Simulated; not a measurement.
**GaP2H (triplet): from a generated start to a stationary point**

Where does this start of GaP2H (triplet) end when it is relaxed?

Computed with an electronic-structure code, Gaussian basis. Level: UKS PBE0/def2-TZVP.

## Step 1: Where the work starts

4 atoms, charge 0, spin multiplicity 3.

Atoms are counted from 1 here; the program's logs count them from 0.

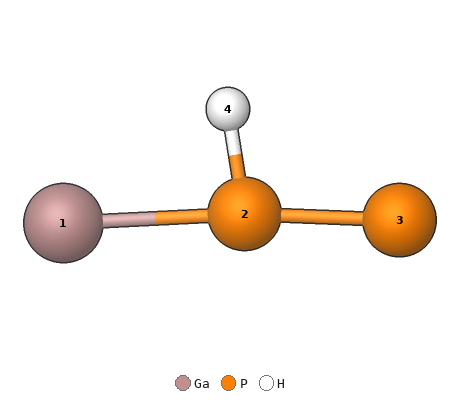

The starting geometry (gallium pink, phosphorus orange, hydrogen white); atoms are numbered from 1 in the order of the file.

As a file:

```xyz
4
GaHP2
Ga   -2.2764   -0.3694   -0.0024
P     0.1354   -0.3011    0.0002
P     2.1934   -0.4299   -0.0012
H    -0.0524    1.1003    0.0034
```

The start was built by rule and, where that kept it together, relaxed with GFN2-xTB. Sticks and bond lists go by distance. No spin-orbit coupling is included. 

## Step 2: Relaxation

in.yaml

```yaml
crystal:
  periodic: [false, false, false]
  atoms:
    - {symbol: Ga, position_ang: [-2.276362, -0.369381, -0.002420]}
    - {symbol: P, position_ang: [0.135389, -0.301095, 0.000242]}
    - {symbol: P, position_ang: [2.193354, -0.429867, -0.001214]}
    - {symbol: H, position_ang: [-0.052381, 1.100343, 0.003392]}
basis:
  gaussian: {orbitals: def2-TZVP}
magnetization: {spin_polarized: true, initial_magnetization: 2}
hamiltonian: {xc: pbe0}
relax: {f_tol: 0.004, max_steps: 80}
```

Command:

```
dft run in.yaml --threads 1 --pin off --events-out ev --progress --plain --max-ram 2176MiB
```

Log:

```text
Functional definition: PBE0
  name "PBE0"
  cite "Adamo & Barone, J. Chem. Phys. 110, 6158 (1999) doi:10.1063/1.478522"
  cite "Perdew, Burke & Ernzerhof, Phys. Rev. Lett. 77, 3865 (1996) doi:10.1103/PhysRevLett.77.3865"
  parent pbe
  parameter a = 0.25
  parameter kappa = 0.804
  parameter beta = 0.06672455060314922
  exchange = (1 - a)*pbe_x(kappa = kappa, mu = beta*pi^2/3) + a*exact_x
  correlation = pbe_c(beta = beta)
1021 factors; their error is unknown
mean field evaluation 1: about -70954.0955 eV, gradient 1.9e1 eV
mean field evaluation 2: about -70935.8205 eV, gradient 5.3e1 eV
mean field evaluation 4: about -70956.4005 eV, gradient 5.9e0 eV
mean field evaluation 8: about -70956.6883 eV, gradient 6.4e-2 eV
mean field evaluation 16: about -70956.8959 eV, gradient 2.0e-4 eV
mean field -70956.89593644 eV, -2607.6178293527 hartree, gradient 6.5e-5 eV, S^2 2.022820; 0 other end points of the search recorded, 0 dependent functions left out
the calculation of the forces begins
reference -70956.89596243 eV, -2607.6178303078 hartree; 32, 30 occupied and 96, 98 virtual orbitals, 1021 factors
relax step   1: F+E_penalty+E_count = -70956.89593644 eV  Δ(F+E_penalty+E_count) = +0.000e0 eV  max|allowed force component| = 4.099e-1 eV/Å  Δτ_max = 0.0000 Å  (34 SCF iters, accepted)
these checks for a lower state are left out or cut short: starts, cluster_reference, orbital_swaps, neighbouring_geometries, increment
1021 factors; their error is unknown
mean field -70956.91764193 eV, -2607.6186270147 hartree, gradient 2.3e-5 eV, S^2 2.022070; 0 other end points of the search recorded, 0 dependent functions left out
the calculation of the forces begins
reference -70956.91766809 eV, -2607.6186279762 hartree; 32, 30 occupied and 96, 98 virtual orbitals, 1021 factors
relax step   2: F+E_penalty+E_count = -70956.91764193 eV  Δ(F+E_penalty+E_count) = -2.171e-2 eV  max|allowed force component| = 8.557e-2 eV/Å  Δτ_max = 0.0513 Å  (39 SCF iters, accepted)
these checks for a lower state are left out or cut short: starts, cluster_reference, orbital_swaps, neighbouring_geometries, increment
1021 factors; their error is unknown
mean field evaluation 32: about -70956.9434 eV, gradient 6.8e-5 eV
mean field -70956.94340444 eV, -2607.6195737693 hartree, gradient 6.8e-5 eV, S^2 2.020267; 0 other end points of the search recorded, 0 dependent functions left out
the calculation of the forces begins
reference -70956.94343070 eV, -2607.6195747345 hartree; 32, 30 occupied and 96, 98 virtual orbitals, 1021 factors
relax step   3: F+E_penalty+E_count = -70956.94340444 eV  Δ(F+E_penalty+E_count) = -2.576e-2 eV  max|allowed force component| = 3.018e-1 eV/Å  Δτ_max = 0.1530 Å  (40 SCF iters, accepted)
these checks for a lower state are left out or cut short: starts, cluster_reference, orbital_swaps, neighbouring_geometries, increment
1021 factors; their error is unknown
mean field -70956.95443205 eV, -2607.6199790265 hartree, gradient 1.6e-5 eV, S^2 2.019245; 0 other end points of the search recorded, 0 dependent functions left out
the calculation of the forces begins
reference -70956.95445832 eV, -2607.6199799919 hartree; 32, 30 occupied and 96, 98 virtual orbitals, 1021 factors
relax step   4: F+E_penalty+E_count = -70956.95443205 eV  Δ(F+E_penalty+E_count) = -1.103e-2 eV  max|allowed force component| = 1.443e-1 eV/Å  Δτ_max = 0.0837 Å  (41 SCF iters, accepted)
these checks for a lower state are left out or cut short: starts, cluster_reference, orbital_swaps, neighbouring_geometries, increment
1021 factors; their error is unknown
mean field -70956.95964822 eV, -2607.6201707173 hartree, gradient 1.3e-5 eV, S^2 2.019171; 0 other end points of the search recorded, 0 dependent functions left out
the calculation of the forces begins
reference -70956.95967442 eV, -2607.6201716801 hartree; 32, 30 occupied and 96, 98 virtual orbitals, 1021 factors
relax step   5: F+E_penalty+E_count = -70956.95964822 eV  Δ(F+E_penalty+E_count) = -5.216e-3 eV  max|allowed force component| = 9.091e-2 eV/Å  Δτ_max = 0.1044 Å  (40 SCF iters, accepted)
these checks for a lower state are left out or cut short: starts, cluster_reference, orbital_swaps, neighbouring_geometries, increment
1021 factors; their error is unknown
mean field -70956.97960323 eV, -2607.6209040505 hartree, gradient 2.4e-5 eV, S^2 2.018576; 0 other end points of the search recorded, 0 dependent functions left out
the calculation of the forces begins
reference -70956.97962938 eV, -2607.6209050115 hartree; 32, 30 occupied and 96, 98 virtual orbitals, 1021 factors
relax step   6: F+E_penalty+E_count = -70956.97960323 eV  Δ(F+E_penalty+E_count) = -1.996e-2 eV  max|allowed force component| = 1.640e-1 eV/Å  Δτ_max = 0.2000 Å  (44 SCF iters, accepted)
these checks for a lower state are left out or cut short: starts, cluster_reference, orbital_swaps, neighbouring_geometries, increment
1021 factors; their error is unknown
mean field -70957.02569904 eV, -2607.6225980402 hartree, gradient 2.0e-5 eV, S^2 2.017872; 0 other end points of the search recorded, 0 dependent functions left out
the calculation of the forces begins
reference -70957.02572491 eV, -2607.6225989911 hartree; 32, 30 occupied and 96, 98 virtual orbitals, 1021 factors
relax step   7: F+E_penalty+E_count = -70957.02569904 eV  Δ(F+E_penalty+E_count) = -4.610e-2 eV  max|allowed force component| = 2.212e-1 eV/Å  Δτ_max = 0.1901 Å  (44 SCF iters, accepted)
these checks for a lower state are left out or cut short: starts, cluster_reference, orbital_swaps, neighbouring_geometries, increment
1021 factors; their error is unknown
mean field evaluation 64: about -70956.8796 eV, gradient 6.2e-1 eV
mean field -70957.10686632 eV, -2607.6255808827 hartree, gradient 2.5e-5 eV, S^2 2.022114; 0 other end points of the search recorded, 0 dependent functions left out
the calculation of the forces begins
reference -70957.10689147 eV, -2607.6255818068 hartree; 32, 30 occupied and 96, 98 virtual orbitals, 1021 factors
relax step   8: F+E_penalty+E_count = -70957.10686632 eV  Δ(F+E_penalty+E_count) = -8.117e-2 eV  max|allowed force component| = 3.469e-1 eV/Å  Δτ_max = 0.1914 Å  (42 SCF iters, accepted)
these checks for a lower state are left out or cut short: starts, cluster_reference, orbital_swaps, neighbouring_geometries, increment
1021 factors; their error is unknown
mean field -70957.22848275 eV, -2607.6300502041 hartree, gradient 2.2e-5 eV, S^2 2.028480; 0 other end points of the search recorded, 0 dependent functions left out
the calculation of the forces begins
reference -70957.22850776 eV, -2607.6300511233 hartree; 32, 30 occupied and 96, 98 virtual orbitals, 1021 factors
relax step   9: F+E_penalty+E_count = -70957.22848275 eV  Δ(F+E_penalty+E_count) = -1.216e-1 eV  max|allowed force component| = 5.623e-1 eV/Å  Δτ_max = 0.1949 Å  (44 SCF iters, accepted)
these checks for a lower state are left out or cut short: starts, cluster_reference, orbital_swaps, neighbouring_geometries, increment
1021 factors; their error is unknown
mean field -70957.34253639 eV, -2607.6342415981 hartree, gradient 1.3e-5 eV, S^2 2.023437; 0 other end points of the search recorded, 0 dependent functions left out
the calculation of the forces begins
reference -70957.34256102 eV, -2607.6342425032 hartree; 32, 30 occupied and 96, 98 virtual orbitals, 1021 factors
relax step  10: F+E_penalty+E_count = -70957.34253639 eV  Δ(F+E_penalty+E_count) = -1.141e-1 eV  max|allowed force component| = 5.428e-1 eV/Å  Δτ_max = 0.1953 Å  (45 SCF iters, accepted)
these checks for a lower state are left out or cut short: starts, cluster_reference, orbital_swaps, neighbouring_geometries, increment
1021 factors; their error is unknown
mean field -70957.40894617 eV, -2607.6366821126 hartree, gradient 1.4e-5 eV, S^2 2.014640; 0 other end points of the search recorded, 0 dependent functions left out
the calculation of the forces begins
reference -70957.40897059 eV, -2607.6366830100 hartree; 32, 30 occupied and 96, 98 virtual orbitals, 1021 factors
relax step  11: F+E_penalty+E_count = -70957.40894617 eV  Δ(F+E_penalty+E_count) = -6.641e-2 eV  max|allowed force component| = 1.333e-1 eV/Å  Δτ_max = 0.2000 Å  (44 SCF iters, accepted)
these checks for a lower state are left out or cut short: starts, cluster_reference, orbital_swaps, neighbouring_geometries, increment
1021 factors; their error is unknown
mean field evaluation 96: about -70957.2104 eV, gradient 9.8e-2 eV
mean field -70957.42017453 eV, -2607.6370947471 hartree, gradient 1.5e-5 eV, S^2 2.015039; 0 other end points of the search recorded, 0 dependent functions left out
the calculation of the forces begins
reference -70957.42019896 eV, -2607.6370956451 hartree; 32, 30 occupied and 96, 98 virtual orbitals, 1021 factors
relax step  12: F+E_penalty+E_count = -70957.42017453 eV  Δ(F+E_penalty+E_count) = -1.123e-2 eV  max|allowed force component| = 1.563e-1 eV/Å  Δτ_max = 0.0810 Å  (40 SCF iters, accepted)
these checks for a lower state are left out or cut short: starts, cluster_reference, orbital_swaps, neighbouring_geometries, increment
1021 factors; their error is unknown
mean field -70957.42658920 eV, -2607.6373304818 hartree, gradient 2.2e-5 eV, S^2 2.014860; 0 other end points of the search recorded, 0 dependent functions left out
the calculation of the forces begins
reference -70957.42661393 eV, -2607.6373313906 hartree; 32, 30 occupied and 96, 98 virtual orbitals, 1021 factors
relax step  13: F+E_penalty+E_count = -70957.42658920 eV  Δ(F+E_penalty+E_count) = -6.415e-3 eV  max|allowed force component| = 1.456e-1 eV/Å  Δτ_max = 0.1045 Å  (42 SCF iters, accepted)
these checks for a lower state are left out or cut short: starts, cluster_reference, orbital_swaps, neighbouring_geometries, increment
1021 factors; their error is unknown
mean field -70957.42931893 eV, -2607.6374307978 hartree, gradient 7.9e-5 eV, S^2 2.014618; 0 other end points of the search recorded, 0 dependent functions left out
the calculation of the forces begins
reference -70957.42934357 eV, -2607.6374317032 hartree; 32, 30 occupied and 96, 98 virtual orbitals, 1021 factors
relax step  14: F+E_penalty+E_count = -70957.42931893 eV  Δ(F+E_penalty+E_count) = -2.730e-3 eV  max|allowed force component| = 1.458e-2 eV/Å  Δτ_max = 0.0212 Å  (38 SCF iters, accepted)
these checks for a lower state are left out or cut short: starts, cluster_reference, orbital_swaps, neighbouring_geometries, increment
1021 factors; their error is unknown
mean field -70957.42933572 eV, -2607.6374314146 hartree, gradient 1.5e-5 eV, S^2 2.014643; 0 other end points of the search recorded, 0 dependent functions left out
the calculation of the forces begins
reference -70957.42936035 eV, -2607.6374323198 hartree; 32, 30 occupied and 96, 98 virtual orbitals, 1021 factors
relax step  15: F+E_penalty+E_count = -70957.42933572 eV  Δ(F+E_penalty+E_count) = -1.678e-5 eV  max|allowed force component| = 2.507e-3 eV/Å  Δτ_max = 0.0029 Å  (35 SCF iters, accepted)
1021 factors; their error is unknown
mean field evaluation 128: about -70957.2209 eV, gradient 7.1e-2 eV
mean field -70957.42933572 eV, -2607.6374314146 hartree, gradient 1.5e-5 eV, S^2 2.014643; 3 other end points of the search recorded, 0 dependent functions left out
the calculation of the forces begins
reference -70957.42936035 eV, -2607.6374323198 hartree; 32, 30 occupied and 96, 98 virtual orbitals, 1021 factors
Total energy: -70957.42936035 eV, -2607.6374323198 hartree
Atom 0 at    -1.495629    -1.078872    -0.363239 Å, force    -0.002048    -0.000610    -0.000596 eV/Å
Atom 1 at     0.258740     0.526995     0.842275 Å, force     0.001547     0.000823    -0.002365 eV/Å
Atom 2 at     1.132770    -0.976439    -0.311881 Å, force     0.000131     0.002294     0.001319 eV/Å
Atom 3 at     0.104119     1.528316    -0.167155 Å, force     0.000370    -0.002507     0.001642 eV/Å
Dipole moment:    -0.265933     0.002938    -0.140974 e Å
```

Run time: 2.5 min. Hardware: 1 thread of Arm Neoverse V2, shared host; peak memory 0.37 GiB.

Step by step:

```csv
step,energy from step 1 (eV),largest force component (eV/Å)
1,0.0000,0.4099
2,-0.0217,0.0856
3,-0.0475,0.3018
4,-0.0585,0.1443
5,-0.0637,0.0909
6,-0.0837,0.1640
7,-0.1298,0.2212
8,-0.2109,0.3469
9,-0.3325,0.5623
10,-0.4466,0.5428
11,-0.5130,0.1333
12,-0.5242,0.1563
13,-0.5307,0.1456
14,-0.5334,0.0146
15,-0.5334,0.0025
```

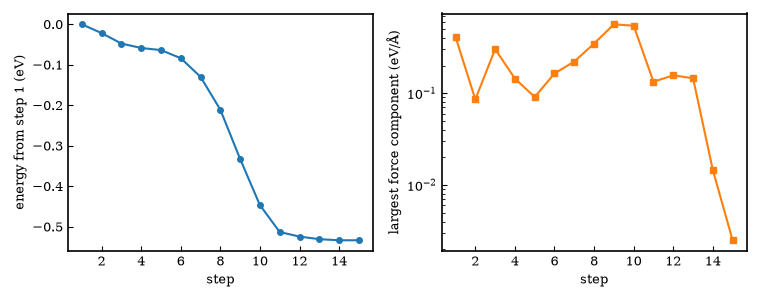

Energy and force, step by step.

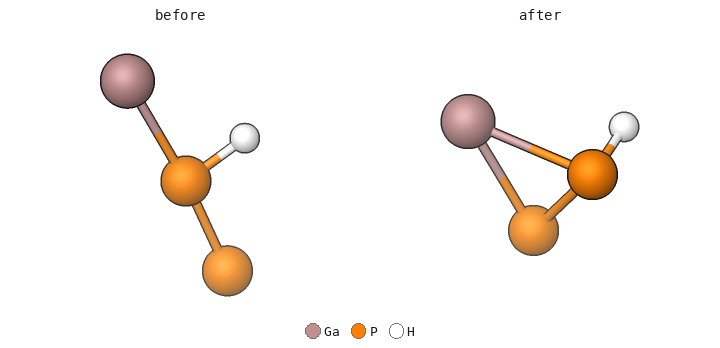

Before and after, at one scale.

Distances of close pairs at the start and the end, largest changes first:

```csv
bond,before (Å),after (Å),change (Å)
Ga1–P3,4.470,2.631,-1.839
Ga1–P2,2.413,2.666,+0.254
P2–P3,2.062,2.087,+0.025
P2–H4,1.414,1.430,+0.016
```

Mulliken charges at the end point, from the report:

```csv
atom,value (e)
Ga1,0.26
P2,-0.22
P3,-0.13
H4,0.09
```

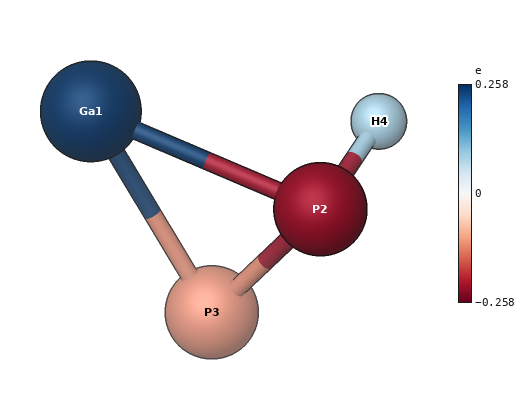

Mulliken charges at the end point, from the report, as colours on the atoms.

At the end: Bond lengths: Ga1–P2 2.666 Å, Ga1–P3 2.631 Å, P2–P3 2.087 Å, P2–H4 1.430 Å. Angles: P2–Ga1–P3 46.4°, Ga1–P2–P3 65.9°, Ga1–P2–H4 91.8°, P3–P2–H4 99.2°, Ga1–P3–P2 67.7°.

## Step 3: Summary of results

| quantity | value |
| --- | --- |
| steps | 15 |
| energy gained | 0.533 eV |
| shift from the start (rms) | 1.046 Å |
| total energy | -70957.4294 eV |
| dipole moment | 1.45 D |
| ⟨S²⟩ | 2.015 |

In words: By distance, Ga1–P3 formed. Ga1–P3 went from 4.470 to 2.631 Å. No vibrations were run, so this is a stationary point, not a proven minimum, and this spin need not be the ground state's.
